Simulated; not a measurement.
# AgCl: vibrational heat capacity

Chlorargyrite (AgCl, space group Fm3̄m, No. 225), with a = 5.612 Å. The phonons behind the curve were computed with PBE by linear response on a 4 × 4 × 4 mesh of wavevectors (a plane-wave cutoff of 420 eV and 8 × 8 × 8 k-points), at the computed lattice constants.

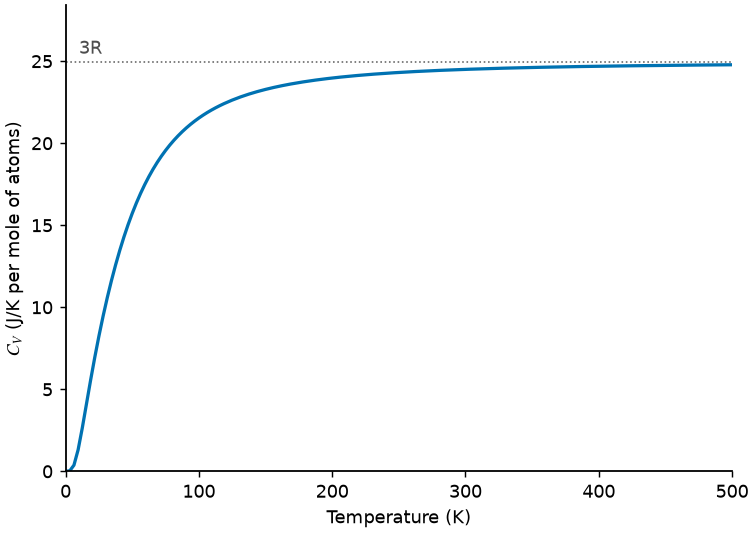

At 300 K the heat capacity is 24.5 J/K per mole of atoms, 98 % of the classical 3R = 24.9. Half of 3R is reached at 37 K and 90 % at 120 K. The highest phonon frequency is 178 cm⁻¹, which corresponds to 257 K: far below that temperature the stiffest modes are hardly excited. All of this is harmonic, at constant volume.

Cost of the run (DFPT phonons, PBE, AgCl, 2 atoms, k-mesh 8×8×8, cutoff 420 eV, q-mesh 4×4×4): 3.4 min of wall time on 2 threads of Arm Neoverse V1, shared host.
